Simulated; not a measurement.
# C₂H₉ClGeSi: a spread of methods and bases

How do the results and run time of C₂H₉ClGeSi respond when the settings are drawn wide?

Computed with an electronic-structure code, Gaussian basis. Level: the settings change from run to run.

## Step 1: The relaxed structure

The geometry comes from an earlier relaxation with PBE0-D4 in a triple-zeta def2 set; it is a stationary point, not always the lowest conformer.

SMILES `C[CH2][GeH]([SiH3])[Cl]`, 14 atoms, charge 0, spin multiplicity 1.

Atoms are counted from 1 here; the program's logs count them from 0.

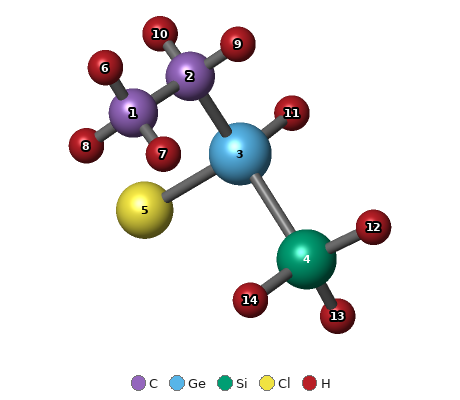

The geometry (carbon purple, germanium blue, silicon teal, chlorine yellow, hydrogen red); atoms are numbered from 1 in the order of the file.

## Step 2: wPBEh/aug-cc-pVTZ

Contents of in.yaml:

```yaml
crystal:
  periodic: [false, false, false]
  atoms:
    - {symbol: C, position_ang: [-1.341012, 1.247118, 0.520252]}
    - {symbol: C, position_ang: [0.175303, 1.355046, 0.487434]}
    - {symbol: Ge, position_ang: [1.026256, 0.000036, -0.638822]}
    - {symbol: Si, position_ang: [0.445470, -2.253383, -0.116762]}
    - {symbol: Cl, position_ang: [0.277798, 0.327208, -2.660115]}
    - {symbol: H, position_ang: [-1.778810, 2.038651, 1.133664]}
    - {symbol: H, position_ang: [-1.669252, 0.290944, 0.936054]}
    - {symbol: H, position_ang: [-1.764993, 1.331792, -0.482729]}
    - {symbol: H, position_ang: [0.604235, 1.252913, 1.489528]}
    - {symbol: H, position_ang: [0.494124, 2.327460, 0.102771]}
    - {symbol: H, position_ang: [2.549018, 0.223261, -0.729411]}
    - {symbol: H, position_ang: [0.908807, -2.586730, 1.257927]}
    - {symbol: H, position_ang: [1.090085, -3.172099, -1.088575]}
    - {symbol: H, position_ang: [-1.030029, -2.411518, -0.182616]}
basis:
  gaussian: {orbitals: aug-cc-pVTZ}
hamiltonian: {xc: {name: wPBEh}}
output: {forces: true}
```

Launch:

```console
> dft run in.yaml --threads 2 --pin off --events-out ev --progress --plain --max-ram 20480MiB --backend cuda --devices 0, --max-vram 18GiB
```

Output, shortened:

```text
Functional definition: wPBEh
  name "wPBEh"
  cite "Heyd, Scuseria & Ernzerhof, J. Chem. Phys. 118, 8207 (2003) doi:10.1063/1.1564060"
  cite "Krukau, Vydrov, Izmaylov & Scuseria, J. Chem. Phys. 125, 224106 (2006) doi:10.1063/1.2404663"
  cite "Heyd & Scuseria, J. Chem. Phys. 120, 7274 (2004) doi:10.1063/1.1668634"
  cite "Ernzerhof & Perdew, J. Chem. Phys. 109, 3313 (1998) doi:10.1063/1.476928"
  cite "Perdew, Burke & Ernzerhof, Phys. Rev. Lett. 77, 3865 (1996) doi:10.1103/PhysRevLett.77.3865"
  parent pbe
[...]
2201 factors; their error is unknown
183 factors; integrals over basis functions are off by at most 1.6e-6 eV
[...]
mean field -79127.21574010 eV, -2907.8715440953 hartree, gradient 1.5e-5 eV, S^2 0.000000; 0 other end points of the search recorded, 0 dependent functions left out
[...]
reference -79127.21582030 eV, -2907.8715470427 hartree; 42, 42 occupied and 416, 416 virtual orbitals, 2201 factors
Total energy: -79127.21582030 eV, -2907.8715470427 hartree
Atom 0 at    -1.341012     1.247118     0.520252 Å, force    -0.047709     0.004498     0.005395 eV/Å
Atom 1 at     0.175303     1.355046     0.487434 Å, force     0.017146     0.063480     0.036374 eV/Å
Atom 2 at     1.026256     0.000036    -0.638822 Å, force     0.077869     0.015470     0.093858 eV/Å
Atom 3 at     0.445470    -2.253383    -0.116762 Å, force     0.005050    -0.036706     0.002674 eV/Å
Atom 4 at     0.277798     0.327208    -2.660115 Å, force    -0.030664     0.025686    -0.135471 eV/Å
Atom 5 at    -1.778810     2.038651     1.133664 Å, force     0.009296    -0.023333    -0.017123 eV/Å
Atom 6 at    -1.669252     0.290944     0.936054 Å, force     0.007170     0.032504    -0.011313 eV/Å
Atom 7 at    -1.764993     1.331792    -0.482729 Å, force     0.009185     0.000769     0.036351 eV/Å
Atom 8 at     0.604235     1.252913     1.489528 Å, force    -0.011072     0.002453    -0.036335 eV/Å
Atom 9 at     0.494124     2.327460     0.102771 Å, force    -0.010120    -0.031221     0.016118 eV/Å
Atom 10 at     2.549018     0.223261    -0.729411 Å, force    -0.015696    -0.002392    -0.005116 eV/Å
Atom 11 at     0.908807    -2.586730     1.257927 Å, force     0.011334    -0.012947     0.034646 eV/Å
Atom 12 at     1.090085    -3.172099    -1.088575 Å, force     0.014346    -0.027485    -0.020082 eV/Å
Atom 13 at    -1.030029    -2.411518    -0.182616 Å, force    -0.036134    -0.010775     0.000024 eV/Å
Dipole moment:     0.037824     0.025056     0.520790 e Å
```

Wall time 5.5 s (1 × H100 (card shared with other runs) with 2 threads, shared host); peak host memory 1.1 GiB.

Largest force 0.141 eV/Å, dipole 2.51 D.

## Step 3: B3LYP/pcseg-2

Set apart from the defaults: charge +1, multiplicity 2, restricted open-shell orbitals, atoms shaken by 0.08 Å, D4 dispersion.

Contents of in.yaml:

```yaml
crystal:
  periodic: [false, false, false]
  atoms:
    - {symbol: C, position_ang: [-1.394313, 1.038060, 0.528193]}
    - {symbol: C, position_ang: [0.116937, 1.410724, 0.431530]}
    - {symbol: Ge, position_ang: [1.063170, 0.078037, -0.727053]}
    - {symbol: Si, position_ang: [0.458938, -2.171906, -0.148057]}
    - {symbol: Cl, position_ang: [0.383269, 0.335819, -2.714626]}
    - {symbol: H, position_ang: [-1.849171, 2.000984, 1.040764]}
    - {symbol: H, position_ang: [-1.622624, 0.153468, 0.812707]}
    - {symbol: H, position_ang: [-1.778595, 1.309689, -0.440090]}
    - {symbol: H, position_ang: [0.653055, 1.295847, 1.565028]}
    - {symbol: H, position_ang: [0.533477, 2.205017, -0.056444]}
    - {symbol: H, position_ang: [2.679784, 0.131965, -0.702831]}
    - {symbol: H, position_ang: [0.936591, -2.674823, 1.428455]}
    - {symbol: H, position_ang: [1.034740, -3.196099, -1.071080]}
    - {symbol: H, position_ang: [-1.097713, -2.563249, -0.240843]}
basis:
  gaussian: {orbitals: pcseg-2}
total_charge: 1
magnetization: {spin_polarized: false, initial_magnetization: 1}
hamiltonian: {xc: {name: B3LYP}, dispersion: d4}
```

Launch:

```console
> dft run in.yaml --threads 2 --pin off --events-out ev --progress --plain --max-ram 20480MiB --backend cpu
```

Output, shortened:

```text
Functional definition: B3LYP
  name "B3LYP"
  cite "Stephens, Devlin, Chabalowski & Frisch, J. Phys. Chem. 98, 11623 (1994) doi:10.1021/j100096a001"
  cite "Becke, Phys. Rev. A 38, 3098 (1988) doi:10.1103/PhysRevA.38.3098"
  cite "Lee, Yang & Parr, Phys. Rev. B 37, 785 (1988) doi:10.1103/PhysRevB.37.785"
  cite "Vosko, Wilk & Nusair, Can. J. Phys. 58, 1200 (1980) doi:10.1139/p80-159"
[...]
1724 factors; their error is unknown
[...]
mean field -79134.80031036 eV, -2908.1502719116 hartree, gradient 2.8e-5 eV, S^2 0.750000; 7 other end points of the search recorded, 0 dependent functions left out
reference -79134.80067579 eV, -2908.1502853408 hartree; 42, 41 occupied and 255, 256 virtual orbitals, 1724 factors
Total energy: -79135.32669820 eV, -2908.1696163077 hartree
```

Run time: 48 s. Hardware: 2 threads, shared host; peak memory 1.5 GiB.

## Step 4: B97/def2-SVPD

Contents of in.yaml:

```yaml
crystal:
  periodic: [false, false, false]
  atoms:
    - {symbol: C, position_ang: [-1.341012, 1.247118, 0.520252]}
    - {symbol: C, position_ang: [0.175303, 1.355046, 0.487434]}
    - {symbol: Ge, position_ang: [1.026256, 0.000036, -0.638822]}
    - {symbol: Si, position_ang: [0.445470, -2.253383, -0.116762]}
    - {symbol: Cl, position_ang: [0.277798, 0.327208, -2.660115]}
    - {symbol: H, position_ang: [-1.778810, 2.038651, 1.133664]}
    - {symbol: H, position_ang: [-1.669252, 0.290944, 0.936054]}
    - {symbol: H, position_ang: [-1.764993, 1.331792, -0.482729]}
    - {symbol: H, position_ang: [0.604235, 1.252913, 1.489528]}
    - {symbol: H, position_ang: [0.494124, 2.327460, 0.102771]}
    - {symbol: H, position_ang: [2.549018, 0.223261, -0.729411]}
    - {symbol: H, position_ang: [0.908807, -2.586730, 1.257927]}
    - {symbol: H, position_ang: [1.090085, -3.172099, -1.088575]}
    - {symbol: H, position_ang: [-1.030029, -2.411518, -0.182616]}
basis:
  gaussian: {orbitals: def2-SVPD}
hamiltonian: {xc: {name: B97}}
output: {forces: true}
```

Launched as before.

Output, shortened:

```text
Functional definition: B97
  name "B97"
  cite "Becke, J. Chem. Phys. 107, 8554 (1997) doi:10.1063/1.475007"
[...]
      + integral(e_c_pw_opposite_spin*poly(b97_u_opposite, cos0, cos1, cos2))
1956 factors; integrals over basis functions are off by at most 1.2e-3 eV
[...]
mean field -79119.98067692 eV, -2907.6056604278 hartree, gradient 2.1e-5 eV, S^2 0.000000; 0 other end points of the search recorded, 0 dependent functions left out
[...]
reference -79119.98071387 eV, -2907.6056617856 hartree; 42, 42 occupied and 159, 159 virtual orbitals, 1956 factors
Total energy: -79119.98071387 eV, -2907.6056617856 hartree
Atom 0 at    -1.341012     1.247118     0.520252 Å, force    -0.089405     0.030224     0.034547 eV/Å
Atom 1 at     0.175303     1.355046     0.487434 Å, force     0.066139    -0.076289    -0.077523 eV/Å
[...]
Atom 4 at     0.277798     0.327208    -2.660115 Å, force    -0.178659     0.091529    -0.580350 eV/Å
Atom 5 at    -1.778810     2.038651     1.133664 Å, force    -0.124243     0.213455     0.167433 eV/Å
Atom 6 at    -1.669252     0.290944     0.936054 Å, force    -0.103653    -0.250776     0.121769 eV/Å
Atom 7 at    -1.764993     1.331792    -0.482729 Å, force    -0.134450     0.037722    -0.256999 eV/Å
Atom 8 at     0.604235     1.252913     1.489528 Å, force     0.122215    -0.015125     0.289768 eV/Å
Atom 9 at     0.494124     2.327460     0.102771 Å, force     0.085506     0.291449    -0.091099 eV/Å
Atom 10 at     2.549018     0.223261    -0.729411 Å, force     0.075218     0.018012    -0.008338 eV/Å
Atom 11 at     0.908807    -2.586730     1.257927 Å, force     0.034979    -0.028074     0.109554 eV/Å
Atom 12 at     1.090085    -3.172099    -1.088575 Å, force     0.047436    -0.077262    -0.070340 eV/Å
Atom 13 at    -1.030029    -2.411518    -0.182616 Å, force    -0.112961    -0.021522    -0.002427 eV/Å
Dipole moment:     0.040403     0.016110     0.529545 e Å
```

It took 17 s on 2 threads, shared host; peak memory 0.82 GiB.

Largest force 0.614 eV/Å, dipole 2.55 D.

## Step 5: PBE-QIDH/x2c-TZVPPall

Options: coordinates scaled by 1.25.

Contents of in.yaml:

```yaml
crystal:
  periodic: [false, false, false]
  atoms:
    - {symbol: C, position_ang: [-1.676265, 1.558897, 0.650315]}
    - {symbol: C, position_ang: [0.219129, 1.693807, 0.609292]}
    - {symbol: Ge, position_ang: [1.282820, 0.000045, -0.798527]}
    - {symbol: Si, position_ang: [0.556838, -2.816729, -0.145952]}
    - {symbol: Cl, position_ang: [0.347247, 0.409010, -3.325144]}
    - {symbol: H, position_ang: [-2.223513, 2.548314, 1.417079]}
    - {symbol: H, position_ang: [-2.086565, 0.363680, 1.170068]}
    - {symbol: H, position_ang: [-2.206241, 1.664740, -0.603411]}
    - {symbol: H, position_ang: [0.755294, 1.566142, 1.861910]}
    - {symbol: H, position_ang: [0.617655, 2.909325, 0.128463]}
    - {symbol: H, position_ang: [3.186273, 0.279076, -0.911763]}
    - {symbol: H, position_ang: [1.136008, -3.233412, 1.572409]}
    - {symbol: H, position_ang: [1.362607, -3.965124, -1.360718]}
    - {symbol: H, position_ang: [-1.287536, -3.014398, -0.228269]}
basis:
  gaussian: {orbitals: x2c-TZVPPall}
hamiltonian: {xc: {name: PBE-QIDH}}
output: {forces: true}
```

Launched as before.

Output, shortened:

```text
Functional definition: PBE-QIDH
  name "PBE-QIDH"
  cite "Brémond, Sancho-García, Pérez-Jiménez & Adamo, J. Chem. Phys. 141, 031101 (2014) doi:10.1063/1.4890314"
  cite "Perdew, Burke & Ernzerhof, Phys. Rev. Lett. 77, 3865 (1996) doi:10.1103/PhysRevLett.77.3865"
[...]
1880 factors; integrals over basis functions are off by at most 1.0e-3 eV
[...]
mean field -79736.72567009 eV, -2930.2706208821 hartree, gradient 3.8e-6 eV, S^2 0.000000; 0 other end points of the search recorded, 0 dependent functions left out
21 core orbitals not correlated: weight in the atoms' cores, before any rotation towards them, 1.000 or more for the frozen orbitals, at most 0.000 for the correlated occupied ones
reference -79736.72568897 eV, -2930.2706215758 hartree; 21, 21 occupied and 278, 278 virtual orbitals, 1880 factors
second order -30.06089066 eV of doubles, -0.00000000 eV of singles
[...]
Atom 4 at     0.347247     0.409010    -3.325144 Å, force     1.002956    -0.432853     2.723696 eV/Å
Atom 5 at    -2.223513     2.548314     1.417079 Å, force     2.135722    -3.389509    -2.629525 eV/Å
Atom 6 at    -2.086565     0.363680     1.170068 Å, force     1.640097     4.152958    -1.796762 eV/Å
Atom 7 at    -2.206241     1.664740    -0.603411 Å, force     2.091046    -0.364185     4.360280 eV/Å
Atom 8 at     0.755294     1.566142     1.861910 Å, force    -1.878002     0.270370    -4.279064 eV/Å
Atom 9 at     0.617655     2.909325     0.128463 Å, force    -1.461362    -4.230525     1.530527 eV/Å
Atom 10 at     3.186273     0.279076    -0.911763 Å, force    -2.938588    -0.383086     0.095756 eV/Å
Atom 11 at     1.136008    -3.233412     1.572409 Å, force    -1.005001     0.804060    -3.052463 eV/Å
Atom 12 at     1.362607    -3.965124    -1.360718 Å, force    -1.433273     2.104011     2.181328 eV/Å
Atom 13 at    -1.287536    -3.014398    -0.228269 Å, force     3.327847     0.402458     0.145543 eV/Å
Dipole moment:     0.059317    -0.149996     0.988099 e Å
```

It took 53 s on 2 threads, shared host; peak memory 1.2 GiB.

Largest force 4.849 eV/Å, dipole 4.81 D.

(Continued in part 2 of 2.)

Hardware used for the timed runs behind this: 2 threads (processor not recorded), plus one NVIDIA H100 GPU for one of the runs. Some GPUs were shared, and the program was a development build.
